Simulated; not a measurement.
## F_i (void) in SnO2 (P4_2/mnm), charge 0

Wanted: the geometry of F_i (void) at charge 0 in SnO2 (P4_2/mnm), and the states that it brings. We take a cell of 72 host atoms with 1 F put in.

Calculated with an electronic-structure code; plane-wave PAW DFT, r2SCAN; relaxation and single points of a defect supercell.

## (1) The starting structure

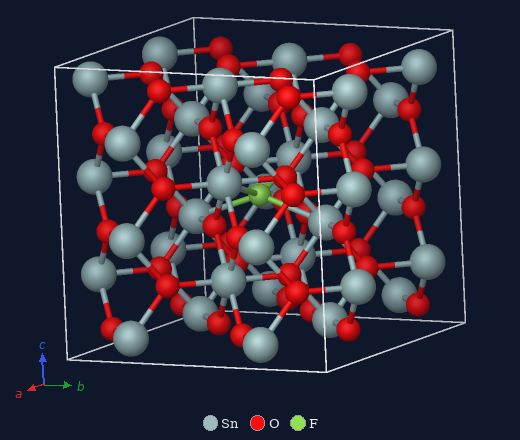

The cell as given, slightly off an axis (tin teal, oxygen red, fluorine green). Some periodic images of atoms are drawn too.

The cell holds 73 atoms: 24 Sn, 48 O and 1 F. Cell: a = 9.516 Å, b = 9.516 Å, c = 9.602 Å, α = 90.0°, β = 90.0°, γ = 90.0°. It derives from SnO2 (space group P4_2/mnm). Nearest the centre at fractional (0.000, 0.250, 0.750): F73 at 0.00 Å, O17 at 1.90 Å, O15 at 1.90 Å, O54 at 1.90 Å, O52 at 1.90 Å, Sn32 at 2.51 Å, Sn14 at 2.51 Å, Sn49 at 2.51 Å.

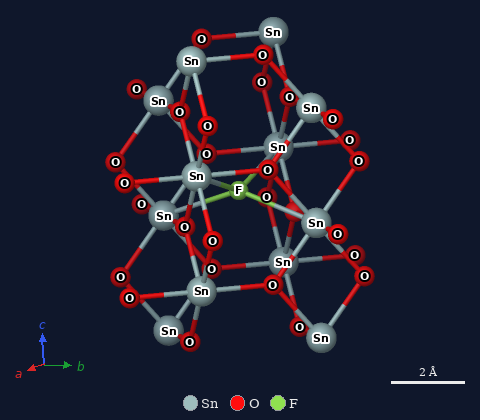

The atoms within 5 Å of the centre.

The host's dielectric constants go in as inputs: (4.60, 4.60, 4.91) for the electrons alone, (13.48, 13.48, 10.42) with the ions, from a response run on this crystal (DFPT, PBEsol) at that run's own cell.

The cell's shortest repeat is 9.5 Å.

The total moment is held at 1 μB.

## (2) Geometry, r2SCAN

Each atom starts 0.05 Å or so off its site in a random direction: a symmetric start keeps its symmetry, and would miss off-centre moves and Jahn–Teller distortions. Forces are taken at one point at (¼, ¼, ¼). The electron count is odd, so at least one spin is unpaired; this run locks the moment at 1 μB.

Input file q0_M1.relax/input.yaml:

```yaml
crystal:
  lattice:
    - [9.51550307, 0.0, 0.0]
    - [0.0, 9.51550307, 0.0]
    - [0.0, 0.0, 9.60204439]
  atoms:
    - { symbol: Sn, position: [0.25, 0.25, 0.16666667] }
    - { symbol: Sn, position: [0.0, 0.0, 0.0] }
    - { symbol: O, position: [0.09702862, 0.40297138, 0.16666667] }
    - { symbol: O, position: [0.40297138, 0.09702862, 0.16666667] }
    - { symbol: O, position: [0.15297138, 0.15297138, 0.0] }
    - { symbol: O, position: [0.34702862, 0.34702862, 0.0] }
    - { symbol: Sn, position: [0.25, 0.25, 0.5] }
    - { symbol: Sn, position: [0.0, 0.0, 0.33333333] }
    - { symbol: O, position: [0.09702862, 0.40297138, 0.5] }
    - { symbol: O, position: [0.40297138, 0.09702862, 0.5] }
    - { symbol: O, position: [0.15297138, 0.15297138, 0.33333333] }
    - { symbol: O, position: [0.34702862, 0.34702862, 0.33333333] }
    - { symbol: Sn, position: [0.25, 0.25, 0.83333333] }
    - { symbol: Sn, position: [0.0, 0.0, 0.66666667] }
    - { symbol: O, position: [0.09702862, 0.40297138, 0.83333333] }
    - { symbol: O, position: [0.40297138, 0.09702862, 0.83333333] }
    - { symbol: O, position: [0.15297138, 0.15297138, 0.66666667] }
    - { symbol: O, position: [0.34702862, 0.34702862, 0.66666667] }
    - { symbol: Sn, position: [0.25, 0.75, 0.16666667] }
    - { symbol: Sn, position: [0.0, 0.5, 0.0] }
    - { symbol: O, position: [0.09702862, 0.90297138, 0.16666667] }
    - { symbol: O, position: [0.40297138, 0.59702862, 0.16666667] }
    - { symbol: O, position: [0.15297138, 0.65297138, 0.0] }
    - { symbol: O, position: [0.34702862, 0.84702862, 0.0] }
    - { symbol: Sn, position: [0.25, 0.75, 0.5] }
    - { symbol: Sn, position: [0.0, 0.5, 0.33333333] }
    - { symbol: O, position: [0.09702862, 0.90297138, 0.5] }
    - { symbol: O, position: [0.40297138, 0.59702862, 0.5] }
    - { symbol: O, position: [0.15297138, 0.65297138, 0.33333333] }
    - { symbol: O, position: [0.34702862, 0.84702862, 0.33333333] }
    - { symbol: Sn, position: [0.25, 0.75, 0.83333333] }
    - { symbol: Sn, position: [0.0, 0.5, 0.66666667] }
    - { symbol: O, position: [0.09702862, 0.90297138, 0.83333333] }
    - { symbol: O, position: [0.40297138, 0.59702862, 0.83333333] }
    - { symbol: O, position: [0.15297138, 0.65297138, 0.66666667] }
    - { symbol: O, position: [0.34702862, 0.84702862, 0.66666667] }
    - { symbol: Sn, position: [0.75, 0.25, 0.16666667] }
    - { symbol: Sn, position: [0.5, 0.0, 0.0] }
    - { symbol: O, position: [0.59702862, 0.40297138, 0.16666667] }
    - { symbol: O, position: [0.90297138, 0.09702862, 0.16666667] }
    - { symbol: O, position: [0.65297138, 0.15297138, 0.0] }
    - { symbol: O, position: [0.84702862, 0.34702862, 0.0] }
    - { symbol: Sn, position: [0.75, 0.25, 0.5] }
    - { symbol: Sn, position: [0.5, 0.0, 0.33333333] }
    - { symbol: O, position: [0.59702862, 0.40297138, 0.5] }
    - { symbol: O, position: [0.90297138, 0.09702862, 0.5] }
    - { symbol: O, position: [0.65297138, 0.15297138, 0.33333333] }
    - { symbol: O, position: [0.84702862, 0.34702862, 0.33333333] }
    - { symbol: Sn, position: [0.75, 0.25, 0.83333333] }
    - { symbol: Sn, position: [0.5, 0.0, 0.66666667] }
    - { symbol: O, position: [0.59702862, 0.40297138, 0.83333333] }
    - { symbol: O, position: [0.90297138, 0.09702862, 0.83333333] }
    - { symbol: O, position: [0.65297138, 0.15297138, 0.66666667] }
    - { symbol: O, position: [0.84702862, 0.34702862, 0.66666667] }
    - { symbol: Sn, position: [0.75, 0.75, 0.16666667] }
    - { symbol: Sn, position: [0.5, 0.5, 0.0] }
    - { symbol: O, position: [0.59702862, 0.90297138, 0.16666667] }
    - { symbol: O, position: [0.90297138, 0.59702862, 0.16666667] }
    - { symbol: O, position: [0.65297138, 0.65297138, 0.0] }
    - { symbol: O, position: [0.84702862, 0.84702862, 0.0] }
    - { symbol: Sn, position: [0.75, 0.75, 0.5] }
    - { symbol: Sn, position: [0.5, 0.5, 0.33333333] }
    - { symbol: O, position: [0.59702862, 0.90297138, 0.5] }
    - { symbol: O, position: [0.90297138, 0.59702862, 0.5] }
    - { symbol: O, position: [0.65297138, 0.65297138, 0.33333333] }
    - { symbol: O, position: [0.84702862, 0.84702862, 0.33333333] }
    - { symbol: Sn, position: [0.75, 0.75, 0.83333333] }
    - { symbol: Sn, position: [0.5, 0.5, 0.66666667] }
    - { symbol: O, position: [0.59702862, 0.90297138, 0.83333333] }
    - { symbol: O, position: [0.90297138, 0.59702862, 0.83333333] }
    - { symbol: O, position: [0.65297138, 0.65297138, 0.66666667] }
    - { symbol: O, position: [0.84702862, 0.84702862, 0.66666667] }
    - { symbol: F, position: [0.0, 0.25, 0.75] }
  host:
    repeats: [2, 2, 3]
    atoms:
      - { symbol: Sn, position: [0.5, 0.5, 0.5] }
      - { symbol: Sn, position: [0.0, 0.0, 0.0] }
      - { symbol: O, position: [0.19405723, 0.80594277, 0.5] }
      - { symbol: O, position: [0.80594277, 0.19405723, 0.5] }
      - { symbol: O, position: [0.30594277, 0.30594277, 0.0] }
      - { symbol: O, position: [0.69405723, 0.69405723, 0.0] }
basis:
  ecutwfc: 500
  xc_grid: 2
hamiltonian:
  xc: r2scan
  pseudopotentials: { kind: paw, paw: { folder: soft_1 } }
kpoints:
  mp_grid: { grid: [1, 1, 1], shift: [0.25, 0.25, 0.25] }
magnetization:
  spin_polarized: true
  initial_magnetization: 1
  spin_locking: { lock_magnetization: hard }
scf:
  occupations: { method: fixed }
  max_iter: 60
output:
  forces: true
  charged_corrections:
    epsilon: [4.6, 4.6, 4.91]
    static_epsilon: [13.48, 13.48, 10.42]
    defect_position: [0.0, 0.25, 0.75]
relax:
  f_tol: 0.02
  max_steps: 80
  random_displacement: { amplitude: 0.05, seed: 6962 }
checkpoint:
  write: "../q0_M1.relax.run"
  compress: false
  write_wavefunctions: true
  write_every: 100000
```

Run with:

```sh
$ dft run input.yaml --threads 4 --pin off --max-ram 15073MiB --backend cpu --events-out ev --progress --plain --runs-dir out
```

Numbers of over 12 decimals in the logs are rounded to 6 here.

The log of the run:

```text
[... repeated set-up lines and file paths are left out, and long positions are rounded to six places ...]
Warning: This run holds its total moment fixed (magnetization.spin_locking.lock_magnetization: hard) and mixes its density by anderson or broyden (scf.mixing.algorithm, typed or taken by auto). [...]
Engine: dft, x86_64-unknown-linux-gnu
Pseudopotentials: kind: paw
Pseudopotential: Sn, paw, valence charge 14, recommended cutoff 500 eV (meta_gga), soft_1/Sn.paw
Pseudopotential: O, paw, valence charge 6, recommended cutoff 500 eV (meta_gga), soft_1/O.paw
Pseudopotential: F, paw, valence charge 7, recommended cutoff 500 eV (meta_gga), soft_1/F.paw
Functional definition: r2SCAN
  parameter k0 = 0.174
  parameter k1 = 0.065
  parameter a1 = 4.9479
  exchange = r2scan_x(k0 = k0, k1 = k1, a1 = a1)
  correlation = r2scan_c
Crystal: 73 atoms, lattice volume = 869.415 Å³
Basis set: ecut = 500 eV, 22119 PW (Γ), exchange–correlation on 144×144×144 points (8 copies of the dense FFT grid, shifted against one another)
Bands: 389, of which v1, the nominal top of the filled ones, is band 316 counted from 1 (315 counted from 0)
Symmetry: 1 space group operations
k-points: 1
Non-local potential: Sn, projectors of the file, l = 0: 2, l = 1: 2, l = 2: 2, l = 3: 1
Non-local potential: O, projectors of the file, l = 0: 2, l = 1: 2, l = 2: 1
Non-local potential: F, projectors of the file, l = 0: 2, l = 1: 2, l = 2: 1
PAW form: soft (Blöchl's): semilocal exchange-correlation on the pseudo side does not see the compensation charge
PAW frozen core: Sn, regenerated for the run's functional (the file was generated under x = pbe(κ = 0.804, μ = 0.219515), c = pbe(β = 0.066725))
PAW frozen core: O, regenerated for the run's functional (the file was generated under x = pbe(κ = 0.804, μ = 0.219515), c = pbe(β = 0.066725))
PAW frozen core: F, regenerated for the run's functional (the file was generated under x = pbe(κ = 0.804, μ = 0.219515), c = pbe(β = 0.066725))
PAW one-centre angular grid: Sn, 590 points (default); XC on 160 Gauss nodes
PAW one-centre angular grid: O, 302 points (default); XC on 160 Gauss nodes
PAW one-centre angular grid: F, 302 points (default); XC on 160 Gauss nodes
Initial density: superposition of atomic densities (chi_scale 0.1, normalization cell, long waves kept (reshape's long-wave potential 0.57 eV rms))
Starting moments: Σ|m| = 1 μB on 73 of 73 sites
Initial wavefunctions: pseudopotential atomic-orbital guess
Functional: x = r2scan, c = r2scan; τ floored in thin density (d = 2e-4 eV/Å³)
SCF iter   1: F=—  HF=-173055.868371 eV  |F-HF|=—  |Δ(HF+E_count)|=         —  Δρ=7.83e-2 (↑7.81e-2 ↓7.83e-2)  dr2=3.31e2  dr2_τ=3.07e0  dr2_m=9.02e-3  M=1.000 μB ∫|m|=1.015 μB  β_m=1.20  ethr=3.10e-3  ⟨swp⟩=4.0  Hψ=2516  notcnv=0  defer=142
preconditioner: auto → Resta (q_TF=auto, 2.586 Å⁻¹)  ε∞=3.2  [insulator: Δε(μ)=0.052 eV  Ē_g=21.146 eV  n_scr=250 (ndim 8)  ℏωp=31.6 eV  f_vac=0.000  ε∞_Penn≈3.2]
spin=Collinear: Resta preconditioning applied to the charge; magnetization (m = ρ↑ − ρ↓) channel mixes plain (no charge-response kernel on spin).
SCF iter   2: F=—  HF=-173037.044026 eV  |F-HF|=—  |Δ(HF+E_count)|=    1.88e1  Δρ=4.41e-2 (↑4.41e-2 ↓4.33e-2)  dr2=4.92e1  dr2_τ=1.55e0  dr2_m=4.41e-2  M=1.000 μB ∫|m|=1.071 μB  β_m=1.20  ethr=3.10e-3  ⟨swp⟩=4.0  Hψ=2416  notcnv=0  defer=143  κ⁻¹=1.0e0(r=1)
SCF iter   3: F=—  HF=-173031.790848 eV  |F-HF|=—  |Δ(HF+E_count)|=    5.25e0  Δρ=2.94e-2 (↑2.94e-2 ↓2.80e-2)  dr2=1.82e1  dr2_τ=1.96e-1  dr2_m=5.45e-1  M=1.000 μB ∫|m|=1.230 μB  β_m=1.20  ethr=3.10e-3  ⟨swp⟩=2.5  Hψ=1482  notcnv=0  defer=141  κ⁻¹=1.3e-2(r=2)
SCF iter   4: F=—  HF=-173030.366843 eV  |F-HF|=—  |Δ(HF+E_count)|=    1.42e0  Δρ=1.63e-2 (↑1.63e-2 ↓1.63e-2)  dr2=5.19e0  dr2_τ=7.40e-2  dr2_m=1.29e-1  M=1.000 μB ∫|m|=1.202 μB  β_m=1.20  ethr=2.89e-3  ⟨swp⟩=2.5  Hψ=1482  notcnv=0  defer=141  κ⁻¹=9.6e-3(r=3)
SCF iter   5: F=—  HF=-173031.125210 eV  |F-HF|=—  |Δ(HF+E_count)|=   7.58e-1  Δρ=1.25e-2 (↑1.12e-2 ↓1.25e-2)  dr2=2.57e0  dr2_τ=6.10e-2  dr2_m=1.09e-1  M=1.000 μB ∫|m|=1.274 μB  β_m=1.20  ethr=8.23e-4  ⟨swp⟩=3.5  Hψ=1484  notcnv=0  defer=142  κ⁻¹=9.2e-4(r=4)
SCF iter   6: F=—  HF=-173031.120550 eV  |F-HF|=—  |Δ(HF+E_count)|=   4.66e-3  Δρ=5.81e-3 (↑5.81e-3 ↓4.84e-3)  dr2=4.39e-1  dr2_τ=1.13e-2  dr2_m=1.87e-2  M=1.000 μB ∫|m|=1.169 μB  β_m=1.20  ethr=4.08e-4  ⟨swp⟩=2.5  Hψ=1481  notcnv=0  defer=142  κ⁻¹=4.8e-4(r=5)
SCF iter   7: F=—  HF=-173031.246377 eV  |F-HF|=—  |Δ(HF+E_count)|=   1.26e-1  Δρ=2.46e-3 (↑1.86e-3 ↓2.46e-3)  dr2=7.87e-2  dr2_τ=2.35e-3  dr2_m=6.60e-3  M=1.000 μB ∫|m|=1.143 μB  β_m=1.20  ethr=6.95e-5  ⟨swp⟩=3.0  Hψ=1277  notcnv=0  defer=143  κ⁻¹=1.0e-4(r=6)
SCF iter   8: F=—  HF=-173031.261659 eV  |F-HF|=—  |Δ(HF+E_count)|=   1.53e-2  Δρ=8.92e-4 (↑8.92e-4 ↓8.90e-4)  dr2=1.36e-2  dr2_τ=4.14e-4  dr2_m=9.44e-4  M=1.000 μB ∫|m|=1.146 μB  β_m=1.20  ethr=1.25e-5  ⟨swp⟩=2.5  Hψ=1480  notcnv=0  defer=143  κ⁻¹=1.8e-5(r=7)
SCF iter   9: F=—  HF=-173031.266162 eV  |F-HF|=—  |Δ(HF+E_count)|=   4.50e-3  Δρ=4.07e-4 (↑4.07e-4 ↓3.94e-4)  dr2=2.45e-3  dr2_τ=7.61e-5  dr2_m=3.27e-5  M=1.000 μB ∫|m|=1.148 μB  β_m=1.20  ethr=2.16e-6  ⟨swp⟩=2.0  Hψ=1275  notcnv=0  defer=143  κ⁻¹=2.6e-6(r=8)
[...]
relax step   6: F+E_penalty+E_count = -173036.32882208 eV  Δ(F+E_penalty+E_count) = -5.055e-2 eV  max|allowed force component| = 8.887e-2 eV/Å  Δτ_max = 0.0960 Å  (12 SCF iters, accepted)
relax step   7: F+E_penalty+E_count = -173036.34396752 eV  Δ(F+E_penalty+E_count) = -1.515e-2 eV  max|allowed force component| = 8.258e-2 eV/Å  Δτ_max = 0.1000 Å  (11 SCF iters, dr2 threshold 7.05e-7 eV, accepted)
relax step   8: F+E_penalty+E_count = -173036.34529965 eV  Δ(F+E_penalty+E_count) = -1.332e-3 eV  max|allowed force component| = 4.390e-2 eV/Å  Δτ_max = 0.0420 Å  (9 SCF iters, dr2 threshold 1.50e-6 eV, accepted)
relax step   9: F+E_penalty+E_count = -173036.34673257 eV  Δ(F+E_penalty+E_count) = -1.433e-3 eV  max|allowed force component| = 1.189e-2 eV/Å  Δτ_max = 0.0084 Å  (8 SCF iters, dr2 threshold 5.44e-7 eV, accepted)
[...]
relax step  10: F+E_penalty+E_count = -173036.34673260 eV  Δ(F+E_penalty+E_count) = -2.631e-8 eV  max|allowed force component| = 1.189e-2 eV/Å  Δτ_max = 0.0000 Å  (2 SCF iters, accepted)
NSCF: frozen V_eff on 1 k-points
the band table was solved once a step of the walk had ended and its energy, with any forces and stress, was formed, with the checks that follow a solve (3339 applications of the Hamiltonian). They found nothing against the state; [...]
iter 1 solved again at ethr=7.89e-12 eV; its pass at ethr=3.10e-3 eV (dr2=4.98e-8 eV) is discarded
SCF iter   1: F=—  HF=-173036.346733 eV  |F-HF|=—  |Δ(HF+E_count)|=         —  Δρ=1.61e-6 (↑1.61e-6 ↓1.59e-6)  dr2=4.96e-8  dr2_τ=1.18e-9  dr2_m=5.43e-11  M=1.000 μB ∫|m|=1.218 μB  β_m=1.20  ethr=7.89e-12  ⟨swp⟩=1.0  Hψ=2164  notcnv=0
SCF iter   2: F=-173036.346733 eV  HF=-173036.346733 eV  |F-HF|=2.97e-8  |Δ(HF+E_count)|=   2.56e-8  Δρ=1.21e-6 (↑1.20e-6 ↓1.21e-6)  dr2=2.90e-8  dr2_τ=6.60e-10  dr2_m=2.00e-10  M=1.000 μB ∫|m|=1.218 μB  ethr=7.87e-12  ⟨swp⟩=2.0  Hψ=1417  notcnv=0
SCF 11 converged in 2 iterations: F = -173036.346733 eV  dr2 = 2.90e-8
NSCF: frozen V_eff on 1 k-points
the band table was solved once a step of the walk had ended and its energy, with any forces and stress, was formed, with the checks that follow a solve (2466 applications of the Hamiltonian). They found nothing against the state; [...]
SCF converged after 2 iterations
Stability not checked: this state was not tested for a lower state beside it, because the mixer in use, unlike msr1, does not test its closes by its own steps (another_mixer; see scf.mixing.algorithm and scf.lower_state_search)
Magnetization: 1.0000 μB (316.0000 up, 315.0000 down)
Absolute magnetization: 1.2205 μB (∫|ρ↑−ρ↓|, with the PAW one-centre terms)
Spin contamination: 0.0080 ħ² per cell (⟨S²⟩ above its minimum at these occupations)
Per-site moments (μB) at R_I (Å): [(-1.879984042544431e-5, 0.848848), (-5.4664743274301885e-5, 0.845717), (-5.7197392381126215e-5, 0.848939), [... 70 left out ...]
Free energy (F): -173036.346733 eV
Harris-Foulkes:  -173036.346733 eV  (|F-HF|=2.97e-8)
Internal energy: -173036.346733 eV  (E = F + TS)
E sigma→0 (E₀):  -173036.346733 eV
Fermi energy:    8.889558 (↑ 8.866331, ↓ 8.889558) eV
--- Per-component energies (eV) ---
  E_band       = -1879.948116
  E_kinetic    = 12457.239369
  E_local      = -38365.240742  (includes V_loc(G=0)·N_el)
  E_nonlocal   = 6062.684839
  E_hartree    = 17486.146600
  E_xc         = -6230.969287
  E_vxc        = -7021.583262  (∫ρ·V_xc dr)
  E_paw        = -113729.951750  (= ΣΔE_a)
  E_vpaw       = -10426.088794  (= ΣTr[D̂ρ^β])
  E_aug_tail   = 0.015187  (compensation charges beyond the density's cutoff)
  E_vtau       = 440.731457  (kinetic-family band-sum trace: ∫τ·v_τ [+ j·A + Jᵃ·Aᵃ] dr)
  E_ewald      = -50732.354091
  E_core_change = 16.083143  (= ΣΔE_core)
  E_smearing   = -0.000000  (= −TS)
  E_closure    = 0.000000  (closes the sum)
  Σ components = -173036.346733   (vs F -173036.346733, Δ=0.00e0)
--- Forces (eV/Å), atoms counted from 1 ---
  atom   1  Sn     0.00247785     0.00078105     0.00430084
  atom   2  Sn     0.00239454    -0.00239126     0.01174611
  [... 10 atoms left out ...]
  atom  13  Sn     0.00661661     0.00053047     0.00247843
  atom  14  Sn     0.00034932    -0.00824974    -0.00364461
  atom  15  O     -0.00211548     0.00159542    -0.00474448
  [... 1 atom left out ...]
  atom  17  O     -0.00270024     0.00456426     0.00226681
  [... 14 atoms left out ...]
  atom  32  Sn    -0.00111312     0.00681930    -0.00766288
  [... 9 atoms left out ...]
  atom  42  O      0.00006529    -0.00172537    -0.00229220
  [... 6 atoms left out ...]
  atom  49  Sn    -0.00155666    -0.00255205     0.00504284
  [... 2 atoms left out ...]
  atom  52  O      0.00124815     0.00129856    -0.00374171
  [... 1 atom left out ...]
  atom  54  O      0.00037933    -0.00010493     0.00267819
  [... 18 atoms left out ...]
  atom  73  F      0.00182608    -0.00074730     0.00402305
  max |Σ_I F_I| component: 3.60e-4 eV/Å
--- Band table (eV) ---
  k-point 0 ↑: bands = ["-14.9188", "-12.6270", "-12.5872", "-12.5819", [... 381 left out ...] "20.9509", "21.0243", "21.0955", "21.1443"]
  k-point 0 ↓: bands = ["-14.0772", "-12.6249", "-12.5860", "-12.5811", [... 381 left out ...] "20.9609", "21.0368", "21.0991", "21.1473"]
--- Relaxed structure (10 steps of the walk, 9 accepted, 0 SCFs on fresh bases) ---
  F+E_penalty+E_count = -173036.34673260 eV   max|allowed force component| = 1.189e-2 eV/Å
  atoms:
    - { symbol: Sn, position: [0.248282, 0.247694, 0.167492] }
    - { symbol: Sn, position: [-0.001457, -0.001183, 0.001051] }
    [... 10 atoms left out ...]
    - { symbol: Sn, position: [0.254230, 0.251332, 0.835913] }
    - { symbol: Sn, position: [-0.003588, 0.001639, 0.667537] }
    - { symbol: O, position: [0.107804, 0.412002, 0.837709] }
    [... 1 atom left out ...]
    - { symbol: O, position: [0.181298, 0.128288, 0.667537] }
    [... 14 atoms left out ...]
    - { symbol: Sn, position: [0.003793, 0.498410, 0.667563] }
    [... 9 atoms left out ...]
    - { symbol: O, position: [0.849012, 0.346246, -0.001742] }
    [... 6 atoms left out ...]
    - { symbol: Sn, position: [0.745920, 0.248716, 0.835875] }
    [... 2 atoms left out ...]
    - { symbol: O, position: [0.892390, 0.088051, 0.837636] }
    [... 1 atom left out ...]
    - { symbol: O, position: [0.819036, 0.371588, 0.667470] }
    [... 18 atoms left out ...]
    - { symbol: F, position: [0.000231, 0.249988, 0.667373] }
```

The job ended after 11 min (4 threads of Intel Xeon Platinum 8259CL at 2.50GHz (Skylake/Cascade Lake), shared host; peak memory 5 GiB; 41 min of CPU time).

Relaxation path:

```
step  energy less that of the first step (eV)  largest force component (eV/Å)
   1                                   0.0000                          5.3509
   2                                  -3.8894                          1.7017
   3                                  -4.8643                          0.6352
   4                                  -5.0092                          0.1897
   5                                  -5.0068                          0.6933
   6                                  -5.0598                          0.0889
   7                                  -5.0749                          0.0826
   8                                  -5.0762                          0.0439
   9                                  -5.0777                          0.0119
  10                                  -5.0777                          0.0119
```

Relaxation step 5 was tried and not accepted.

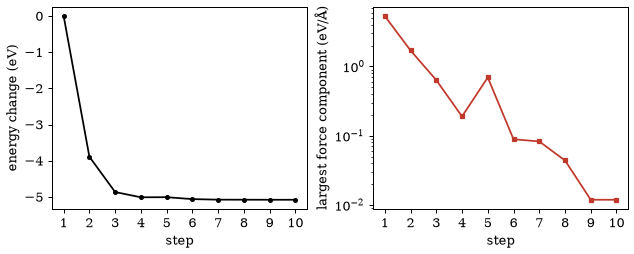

Energy and largest force along the relaxation.

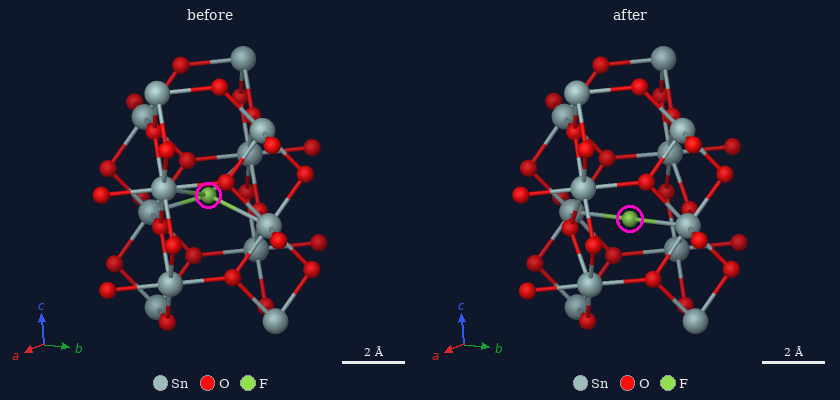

Before and after: the atoms that start within 5 Å of the centre. F73, which moves most, is ringed if it is among them.

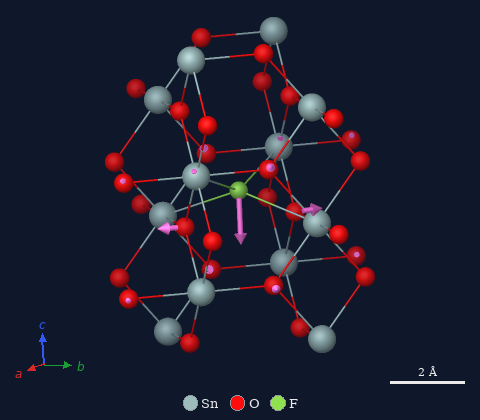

Displacements in the relaxation from the typed sites near the centre, exaggerated, the mean shift taken out; the longest in the cell stands for 0.79 Å.

The atoms that moved most (Å, from the sites as typed, ahead of the random displacement, the mean shift of all atoms taken out):

```
atom      dx      dy      dz  length
 F73   0.001   0.000  -0.791   0.791
 O17   0.269  -0.235   0.011   0.357
 O54  -0.267   0.234   0.011   0.355
 O15   0.102   0.086   0.045   0.140
 O52  -0.102  -0.086   0.044   0.140
  O9   0.102   0.087  -0.022   0.136
 O46  -0.102  -0.086  -0.022   0.135
 O16   0.051   0.022   0.023   0.060
```

The largest force component ends at 0.0119 eV/Å, within the tolerance of 0.02 eV/Å. The energy fell by 5.08 eV, counted from the randomly displaced start.

Neighbours of F73 at the end:

```
atom  distance (Å)
 O17         2.076
 O54         2.076
Sn14         2.363
Sn32         2.364
  O9         2.469
 O46         2.469
 O15         2.470
 O52         2.470
```

[end of part 1 of 2]

[Logs are printed without paths, hosts, clocks, repeated set-up lines and the standing remarks that a program may print on its own settings, such as how far it seeks lower states.]

[Hosts, paths, dates, database ids (printed as entryN), source tags and the programs' standing remarks are cut or masked in the printed files.]

[A defect's name tells the site on which it was built; relaxed atoms can leave that site.]

[For some hosts the program warned that the k-mesh of the response run may be too coarse for force constants and the static dielectric constant; such warnings are not shown here.]
